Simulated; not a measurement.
## Geometry relaxation of CH2ClFSi

The run: geometry relaxation of CH2ClFSi. Method and program: RKS PBE0-D4/def2-TZVP.

Figures and captions count atoms from 1; the log counts them from 0 in places.

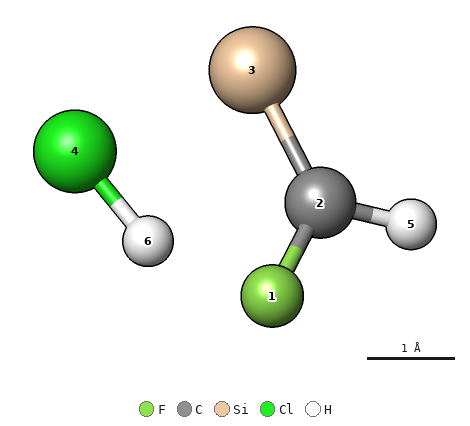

Fig. 1: The starting structure (ball-and-stick view, seen at a tilt; atoms are numbered from 1 in the order of the input). Bond lengths as drawn: Cl–H 1.35 Å, C–F 1.41 Å, C–H 1.11 Å and C–Si 1.78 Å.

Input file:
```yaml
crystal:
  periodic: [false, false, false]
  atoms:
    - {symbol: F, position_ang: [0.624234, -1.621815, 0.064185]}
    - {symbol: C, position_ang: [0.529001, -0.216900, 0.046005]}
    - {symbol: Si, position_ang: [-0.946045, 0.775312, 0.008542]}
    - {symbol: Cl, position_ang: [-2.195394, -1.447507, 0.012903]}
    - {symbol: H, position_ang: [1.551416, 0.207449, 0.058894]}
    - {symbol: H, position_ang: [-0.929982, -1.920588, 0.040529]}
basis:
  gaussian: {orbitals: def2-TZVP}
hamiltonian: {xc: pbe0, dispersion: d4}
relax: {f_tol: 0.005, max_steps: 200}
```

Launched with:
```bash
dft run in.yaml --threads 2 --pin off --events-out ev --progress --plain --max-ram 4352MiB
```

What the program printed:
```
Functional definition: PBE0
  name "PBE0"
  cite "Adamo & Barone, J. Chem. Phys. 110, 6158 (1999) doi:10.1063/1.478522"
  cite "Perdew, Burke & Ernzerhof, Phys. Rev. Lett. 77, 3865 (1996) doi:10.1103/PhysRevLett.77.3865"
  parent pbe
  parameter a = 0.25
  parameter kappa = 0.804
  parameter beta = 0.06672455060314922
  exchange = (1 - a)*pbe_x(kappa = kappa, mu = beta*pi^2/3) + a*exact_x
  correlation = pbe_c(beta = beta)
960 factors; their error is unknown
mean field evaluation 1: about -24169.5970 eV, gradient 4.4e1 eV
mean field evaluation 2: about -24155.1732 eV, gradient 7.7e1 eV
mean field evaluation 4: about -24174.7048 eV, gradient 5.4e0 eV
mean field evaluation 8: about -24174.7613 eV, gradient 1.5e-1 eV
mean field evaluation 16: about -24174.8415 eV, gradient 4.4e-4 eV
mean field -24174.84154224 eV, -888.4090403810 hartree, gradient 9.3e-6 eV, S^2 0.000000; 0 other end points of the search recorded, 0 dependent functions left out
the calculation of the forces begins
reference -24174.84156646 eV, -888.4090412714 hartree; 24, 24 occupied and 124, 124 virtual orbitals, 960 factors
relax step   1: F+E_penalty+E_count = -24174.96169574 eV  Δ(F+E_penalty+E_count) = +0.000e0 eV  max|allowed force component| = 6.402e-1 eV/Å  Δτ_max = 0.0000 Å  (30 SCF iters, accepted)
these checks for a lower state are left out or cut short: starts, cluster_reference, orbital_swaps, neighbouring_geometries, increment
960 factors; their error is unknown
mean field -24174.86920302 eV, -888.4100568960 hartree, gradient 1.7e-5 eV, S^2 0.000000; 0 other end points of the search recorded, 0 dependent functions left out
the calculation of the forces begins
reference -24174.86922715 eV, -888.4100577829 hartree; 24, 24 occupied and 124, 124 virtual orbitals, 960 factors
relax step   2: F+E_penalty+E_count = -24174.98947996 eV  Δ(F+E_penalty+E_count) = -2.778e-2 eV  max|allowed force component| = 3.053e-1 eV/Å  Δτ_max = 0.0260 Å  (33 SCF iters, accepted)
these checks for a lower state are left out or cut short: starts, cluster_reference, orbital_swaps, neighbouring_geometries, increment
960 factors; their error is unknown
mean field evaluation 32: about -24174.8748 eV, gradient 3.0e-3 eV
mean field -24174.87479334 eV, -888.4102623367 hartree, gradient 1.5e-5 eV, S^2 0.000000; 0 other end points of the search recorded, 0 dependent functions left out
the calculation of the forces begins
reference -24174.87481745 eV, -888.4102632226 hartree; 24, 24 occupied and 124, 124 virtual orbitals, 960 factors
relax step   3: F+E_penalty+E_count = -24174.99530113 eV  Δ(F+E_penalty+E_count) = -5.821e-3 eV  max|allowed force component| = 9.295e-2 eV/Å  Δτ_max = 0.0252 Å  (33 SCF iters, accepted)
these checks for a lower state are left out or cut short: starts, cluster_reference, orbital_swaps, neighbouring_geometries, increment
960 factors; their error is unknown
mean field -24174.87483149 eV, -888.4102637386 hartree, gradient 1.4e-5 eV, S^2 0.000000; 0 other end points of the search recorded, 0 dependent functions left out
the calculation of the forces begins
reference -24174.87485561 eV, -888.4102646248 hartree; 24, 24 occupied and 124, 124 virtual orbitals, 960 factors
relax step   4: F+E_penalty+E_count = -24174.99525938 eV  Δ(F+E_penalty+E_count) = +4.174e-5 eV  max|allowed force component| = 1.220e-1 eV/Å  Δτ_max = 0.0170 Å  (33 SCF iters, rejected (line search))
these checks for a lower state are left out or cut short: starts, cluster_reference, orbital_swaps, neighbouring_geometries, increment
960 factors; their error is unknown
mean field -24174.87610195 eV, -888.4103104271 hartree, gradient 1.5e-5 eV, S^2 0.000000; 0 other end points of the search recorded, 0 dependent functions left out
the calculation of the forces begins
reference -24174.87612608 eV, -888.4103113137 hartree; 24, 24 occupied and 124, 124 virtual orbitals, 960 factors
relax step   5: F+E_penalty+E_count = -24174.99655359 eV  Δ(F+E_penalty+E_count) = -1.252e-3 eV  max|allowed force component| = 8.007e-2 eV/Å  Δτ_max = 0.0085 Å  (33 SCF iters, accepted)
these checks for a lower state are left out or cut short: starts, cluster_reference, orbital_swaps, neighbouring_geometries, increment
960 factors; their error is unknown
mean field -24174.87887529 eV, -888.4104123453 hartree, gradient 1.5e-5 eV, S^2 0.000000; 0 other end points of the search recorded, 0 dependent functions left out
the calculation of the forces begins
reference -24174.87889954 eV, -888.4104132368 hartree; 24, 24 occupied and 124, 124 virtual orbitals, 960 factors
relax step   6: F+E_penalty+E_count = -24174.99909468 eV  Δ(F+E_penalty+E_count) = -2.541e-3 eV  max|allowed force component| = 3.929e-2 eV/Å  Δτ_max = 0.0450 Å  (32 SCF iters, accepted)
these checks for a lower state are left out or cut short: starts, cluster_reference, orbital_swaps, neighbouring_geometries, increment
960 factors; their error is unknown
mean field -24174.87916509 eV, -888.4104229953 hartree, gradient 1.6e-5 eV, S^2 0.000000; 0 other end points of the search recorded, 0 dependent functions left out
the calculation of the forces begins
reference -24174.87918936 eV, -888.4104238872 hartree; 24, 24 occupied and 124, 124 virtual orbitals, 960 factors
relax step   7: F+E_penalty+E_count = -24174.99936199 eV  Δ(F+E_penalty+E_count) = -2.673e-4 eV  max|allowed force component| = 3.321e-2 eV/Å  Δτ_max = 0.0051 Å  (33 SCF iters, accepted)
these checks for a lower state are left out or cut short: starts, cluster_reference, orbital_swaps, neighbouring_geometries, increment
960 factors; their error is unknown
mean field evaluation 64: about -24174.8001 eV, gradient 1.1e-4 eV
mean field -24174.87919242 eV, -888.4104239999 hartree, gradient 1.6e-5 eV, S^2 0.000000; 0 other end points of the search recorded, 0 dependent functions left out
the calculation of the forces begins
reference -24174.87921670 eV, -888.4104248920 hartree; 24, 24 occupied and 124, 124 virtual orbitals, 960 factors
relax step   8: F+E_penalty+E_count = -24174.99938239 eV  Δ(F+E_penalty+E_count) = -2.040e-5 eV  max|allowed force component| = 4.458e-3 eV/Å  Δτ_max = 0.0017 Å  (33 SCF iters, accepted)
```

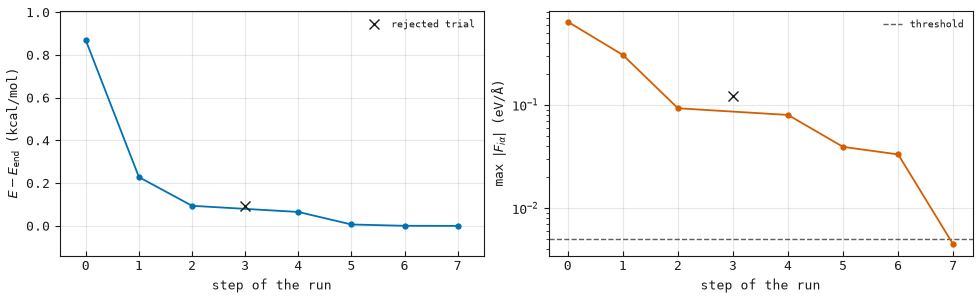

Fig. 2: Progress of the relaxation, step by step (the first geometry is step 0 here and step 1 in the log).

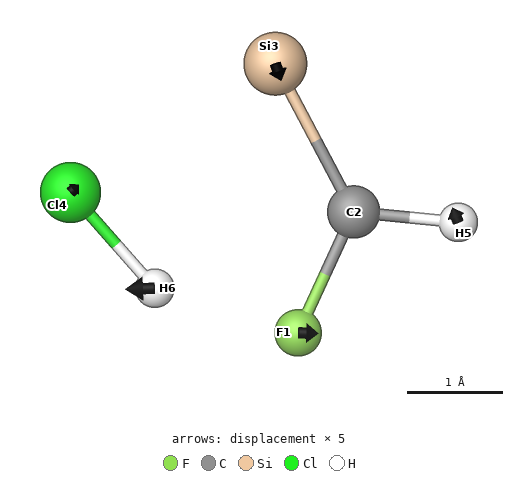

Fig. 3: The starting structure with the displacements as black arrows, magnified 5 times (ball-and-stick view, seen on its broad side). The two geometries are laid on each other by the best rigid fit. The atom that moves furthest after the best rigid fit is H6 (0.063 Å). By element the largest moves are H 0.063 Å, F 0.043 Å, Si 0.039 Å, Cl 0.025 Å, C 0.008 Å. Among the contacts that change: Cl4–H6 1.351 → 1.314 Å, C2–Si3 1.778 → 1.747 Å, F1–C2 1.408 → 1.386 Å, C2–H5 1.107 → 1.089 Å. Over 7 geometry steps the energy falls by 0.87 kcal/mol. Largest force component: 0.64 eV/Å at the start, 0.0045 eV/Å at the end. The line search rejected the trial step at point 3 (counted from 0) and went back. (Atoms are counted from 1 in the order of the input.)

```
960 factors; their error is unknown
mean field -24174.87919242 eV, -888.4104239999 hartree, gradient 1.6e-5 eV, S^2 0.000000; 1 other end points of the search recorded, 0 dependent functions left out
the calculation of the forces begins
reference -24174.87921670 eV, -888.4104248920 hartree; 24, 24 occupied and 124, 124 virtual orbitals, 960 factors
Total energy: -24174.99940666 eV, -888.4148417918 hartree
Atom 0 at     0.663167    -1.602601     0.064561 Å, force     0.000062     0.000533     0.000040 eV/Å
Atom 1 at     0.534275    -0.222720     0.046256 Å, force     0.004458    -0.001253    -0.000001 eV/Å
Atom 2 at    -0.917345     0.748785     0.009515 Å, force    -0.001634     0.001397    -0.000010 eV/Å
Atom 3 at    -2.187622    -1.424333     0.012588 Å, force     0.000868    -0.000516     0.000019 eV/Å
Atom 4 at     1.525154     0.229407     0.058329 Å, force    -0.002770    -0.000780    -0.000014 eV/Å
Atom 5 at    -0.984399    -1.952587     0.039809 Å, force    -0.000984     0.000618    -0.000032 eV/Å
Dipole moment:    -0.091816    -0.165590     0.000317 e Å
```

Trajectory as extended XYZ (Å, eV, eV/Å), 8 frames, from step=1 to step=8:
```
6
Properties=species:S:1:pos:R:3:forces:R:3 step=1 energy=-24174.96170
F     0.6242   -1.6218    0.0642   -0.0328   0.4504  -0.0059
C     0.5290   -0.2169    0.0460   -0.0318   0.2992  -0.0041
Si   -0.9460    0.7753    0.0085    0.5896  -0.6402   0.0179
Cl   -2.1954   -1.4475    0.0129    0.5879  -0.0563   0.0109
H     1.5514    0.2074    0.0589   -0.5829  -0.2638  -0.0071
H    -0.9300   -1.9206    0.0405   -0.5301   0.2107  -0.0117
6
Properties=species:S:1:pos:R:3:forces:R:3 step=2 energy=-24174.98948
F     0.6272   -1.6162    0.0642    0.0161   0.1910  -0.0021
C     0.5285   -0.2189    0.0460   -0.1226   0.0552  -0.0024
Si   -0.9415    0.7497    0.0090    0.2572  -0.2161   0.0069
Cl   -2.1853   -1.4376    0.0129    0.3053  -0.0252   0.0057
H     1.5362    0.2039    0.0587   -0.1740  -0.0630  -0.0024
H    -0.9317   -1.9049    0.0403   -0.2821   0.0582  -0.0056
6
Properties=species:S:1:pos:R:3:forces:R:3 step=3 energy=-24174.99530
F     0.6246   -1.6118    0.0639    0.0880   0.0567   0.0044
C     0.5219   -0.2195    0.0471   -0.0365  -0.0930  -0.0090
Si   -0.9351    0.7460    0.0088    0.0040   0.0006   0.0031
Cl   -2.1648   -1.4230    0.0131   -0.0524   0.0013  -0.0012
H     1.5225    0.2030    0.0578    0.0430   0.0364   0.0036
H    -0.9359   -1.9188    0.0403   -0.0460  -0.0020  -0.0009
6
Properties=species:S:1:pos:R:3:forces:R:3 step=4 energy=-24174.99526 accepted=F
F     0.6336   -1.6107    0.0665    0.0485   0.0253  -0.0436
C     0.5254   -0.2209    0.0306   -0.0014  -0.0938   0.1220
Si   -0.9343    0.7391    0.0123   -0.0149   0.0706  -0.0385
Cl   -2.1725   -1.4231    0.0135    0.0109  -0.0204   0.0020
H     1.5239    0.2074    0.0663    0.0155   0.0338  -0.0430
H    -0.9430   -1.9158    0.0419   -0.0586  -0.0155   0.0011
6
Properties=species:S:1:pos:R:3:forces:R:3 step=5 energy=-24174.99655
F     0.6310   -1.6104    0.0641    0.0718   0.0440   0.0031
C     0.5244   -0.2201    0.0469   -0.0313  -0.0801  -0.0064
Si   -0.9329    0.7445    0.0091    0.0039   0.0176   0.0018
Cl   -2.1692   -1.4230    0.0129   -0.0301  -0.0064  -0.0004
H     1.5234    0.2075    0.0578    0.0294   0.0273   0.0028
H    -0.9435   -1.9225    0.0402   -0.0438  -0.0025  -0.0009
6
Properties=species:S:1:pos:R:3:forces:R:3 step=6 energy=-24174.99909
F     0.6581   -1.6036    0.0654    0.0288  -0.0062  -0.0138
C     0.5342   -0.2226    0.0414   -0.0020   0.0170   0.0393
Si   -0.9206    0.7453    0.0105    0.0132   0.0242  -0.0124
Cl   -2.1847   -1.4225    0.0128   -0.0172  -0.0078   0.0003
H     1.5264    0.2282    0.0607   -0.0295  -0.0231  -0.0142
H    -0.9800   -1.9489    0.0403    0.0068  -0.0042   0.0009
6
Properties=species:S:1:pos:R:3:forces:R:3 step=7 energy=-24174.99936
F     0.6623   -1.6032    0.0645   -0.0014   0.0218  -0.0004
C     0.5339   -0.2223    0.0462    0.0172  -0.0332   0.0012
Si   -0.9172    0.7489    0.0095   -0.0179   0.0085  -0.0005
Cl   -2.1876   -1.4249    0.0126    0.0066   0.0007   0.0001
H     1.5250    0.2289    0.0584    0.0009   0.0005  -0.0002
H    -0.9832   -1.9515    0.0398   -0.0054   0.0018  -0.0001
6
Properties=species:S:1:pos:R:3:forces:R:3 step=8 energy=-24174.99938
F     0.6632   -1.6026    0.0646    0.0001   0.0005   0.0000
C     0.5343   -0.2227    0.0463    0.0045  -0.0013   0.0000
Si   -0.9173    0.7488    0.0095   -0.0016   0.0014   0.0000
Cl   -2.1876   -1.4243    0.0126    0.0009  -0.0005   0.0000
H     1.5252    0.2294    0.0583   -0.0028  -0.0008   0.0000
H    -0.9844   -1.9526    0.0398   -0.0010   0.0006   0.0000
```

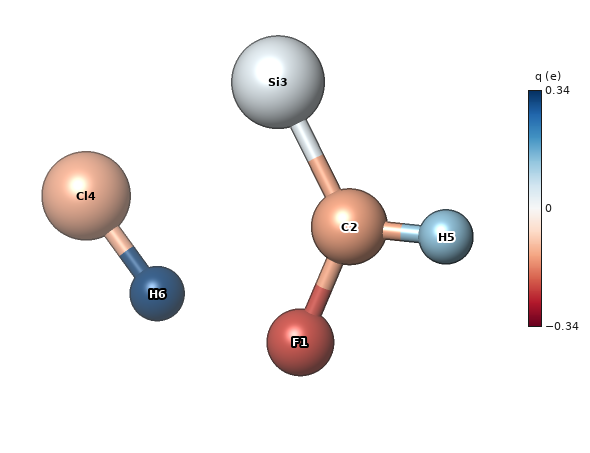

Fig. 4: Mulliken charges, as the colour of each atom (ball-and-stick view, seen at a tilt; atoms are numbered from 1 in the order of the input). By element: F −0.22, C −0.13, Si +0.03, Cl −0.13 and H +0.13 to +0.32 e.

Results in brief:

```csv
quantity,value
outcome,converged
total energy,−24174.9994 eV
mean-field energy,−24174.8792 eV
dispersion energy,−0.1202 eV
SCF solution under orbital rotations,stable
largest force (length of the vector) at the end,0.005 eV/Å
dipole moment,0.91 D
hardware,"2 threads of Arm Neoverse V1, 95 GiB of memory available, shared host"
wall time,32 s (CPU time 61 s)
peak memory,0.3 GiB
```
